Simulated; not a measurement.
# MgI₂: how pressure changes the gap

MgI₂ (space group P3̄m1, No. 164), with a = 4.140 Å and c = 6.880 Å. The cell was relaxed at a row of set volumes; bands by the unnamed code with LDA.

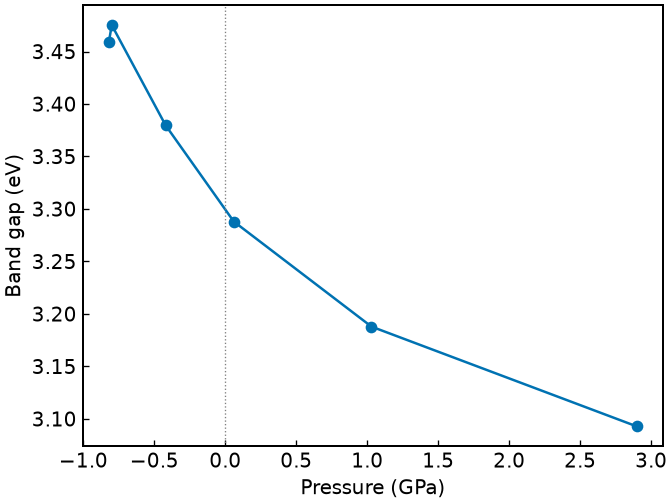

Near zero pressure the gap narrows by about 191 meV/GPa. At 2.9 GPa it has come to 3.09 eV. The curve flattens towards high pressure. Negative pressure stands for a crystal that is stretched. The gap itself is probably too small, as LDA gaps mostly are. The runs have no spin–orbit coupling.

Unless a measurement is named, the values are calculated.

Wall times in the study that this comes from, which may hold more runs than are used here (unnamed code, LDA, MgI2, 3 atoms, k-mesh 6×6×4, cutoff 420 eV), all on 4 threads of Arm Neoverse V2, shared host:

| run | dense mesh | runs | wall time |
| --- | --- | --- | --- |
| SCF | – | 1 | 0.72 s |
| relaxation of atoms | – | 1 | 3.6 s |
| cell relaxation | – | 6 | 3.6 to 5.7 s each |
| SCF, dense-mesh levels and bands, from a saved state | 12×12×6 | 5 | 3.4 to 3.8 s each |
| SCF and states at listed k-points, from a saved state | – | 18 | 1.1 to 5.1 s each |
| SCF, dense-mesh levels and bands, from a saved state | 12×12×8 | 1 | 3.8 s |
